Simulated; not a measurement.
## Single-point calculation of SiHSCl2 (charge −1)

The run: single-point calculation of SiHSCl2, charge −1. Method and program: RKS B97M-V/def2-mTZVPP.

Some settings of this run were made unusual or wrong on purpose. The geometry comes from this level: PBE0-D4/def2-TZVP. Figures and captions count atoms from 1; the log counts them from 0 in places.

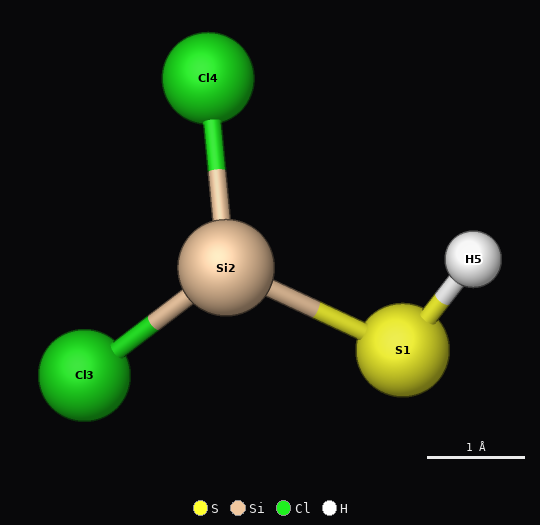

**Figure 1.** The structure as given in the input (ball-and-stick view, seen on its broad side; atoms are numbered from 1 in the order of the input). Bond lengths as drawn: Cl–Si 2.05 to 2.06 Å, H–S 1.35 Å and S–Si 2.13 Å.

**Input file**
```yaml
crystal:
  periodic: [false, false, false]
  atoms:
    - {symbol: S, position_ang: [0.529927, 1.189199, -0.870330]}
    - {symbol: Si, position_ang: [0.122764, -0.257641, 0.634865]}
    - {symbol: Cl, position_ang: [1.681486, -1.583783, 0.554952]}
    - {symbol: Cl, position_ang: [-1.648286, -1.248384, 0.299611]}
    - {symbol: H, position_ang: [-0.635992, 1.826909, -0.660497]}
basis:
  gaussian: {orbitals: def2-mTZVPP, nuclear_model: gaussian}
total_charge: -1
hamiltonian: {xc: {name: B97M-V}}
output: {forces: true}
```

Run on 4 threads of Arm Neoverse V1, 23 GiB of memory available, shared host.

Launched with:
```bash
dft run in.yaml --threads 4 --pin off --events-out ev --progress --plain --max-ram 10444MiB
```

**Output**
```
Functional definition: B97M-V
  name "B97M-V"
  cite "Mardirossian & Head-Gordon, J. Chem. Phys. 142, 074111 (2015) doi:10.1063/1.4907719"
  cite "Becke, J. Chem. Phys. 107, 8554 (1997) doi:10.1063/1.475007"
  cite "Vydrov & Van Voorhis, J. Chem. Phys. 133, 244103 (2010) doi:10.1063/1.3521275"
  # Of w^i u^j: cxij and so on, Table III.
  parameter cx00 = 1.000
  parameter cx01 = 1.308
  parameter cx02 = 1.901
  parameter cx10 = 0.416
  parameter cx11 = 3.070
  parameter css00 = 1.000
  parameter css02 = -1.855
  parameter css10 = -5.668
  parameter css32 = -20.497
  parameter css42 = -20.364
  parameter cos00 = 1.000
  parameter cos01 = 1.573
  parameter cos03 = -6.298
  parameter cos10 = 2.535
  parameter cos32 = -6.427
  parameter b = 6.0
  parameter c = 0.01
  gx(w, u) = cx00 + cx01*u + cx02*u^2 + (cx10 + cx11*u)*w
  gss(w, u) = css00 + css02*u^2 + css10*w + (css32*w^3 + css42*w^4)*u^2
  gos(w, u) = cos00 + cos01*u + cos03*u^3 + cos10*w + cos32*w^3*u^2
  exchange = spin_sum(e_x_unif_s*gx(b97_w, b97_u_x))
  correlation = spin_sum(e_c_pw_mod_same_spin*gss(b97_w, b97_u_same))
      + integral(e_c_pw_mod_opposite_spin*gos(b97_w_opposite, b97_u_opposite)) + vv10(b, c)
1074 factors; their error is unknown
mean field evaluation 1: about -43767.7361 eV, gradient 1.1e1 eV
mean field evaluation 2: about -43767.7083 eV, gradient 1.2e1 eV
mean field evaluation 4: about -43768.1603 eV, gradient 7.2e-1 eV
mean field evaluation 8: about -43768.1443 eV, gradient 5.6e-2 eV
mean field evaluation 16: about -43768.1443 eV, gradient 1.0e-5 eV
mean field -43768.14430763 eV, -1608.4496361917 hartree, gradient 1.0e-5 eV, S^2 0.000000; 0 other end points of the search recorded, 0 dependent functions left out
the calculation of the forces begins
reference -43768.14435445 eV, -1608.4496379121 hartree; 33, 33 occupied and 80, 80 virtual orbitals, 1074 factors
Total energy: -43768.14435445 eV, -1608.4496379121 hartree
Atom 0 at     0.529927     1.189199    -0.870330 Å, force     0.381557     0.760343    -2.300563 eV/Å
Atom 1 at     0.122764    -0.257641     0.634865 Å, force    -0.300405     2.458654     4.467302 eV/Å
Atom 2 at     1.681486    -1.583783     0.554952 Å, force     1.591790    -1.618493    -0.998813 eV/Å
Atom 3 at    -1.648286    -1.248384     0.299611 Å, force    -1.813899    -1.512263    -1.315241 eV/Å
Atom 4 at    -0.635992     1.826909    -0.660497 Å, force     0.140956    -0.088242     0.147315 eV/Å
Dipole moment:    -0.074166    -0.069330    -0.283581 e Å
```

**Outcome**

| quantity | value |
| --- | --- |
| outcome | converged |
| total energy | −43768.1444 eV |
| SCF solution under orbital rotations | stable |
| largest force (length of the vector) | 5.108 eV/Å |
| wall time | 4 s (CPU time 15 s) |
| peak memory | 0.37 GiB |

This input holds a deliberate fault: charge. The run converged all the same; its numbers are those of the faulty input and shouldn't be used.
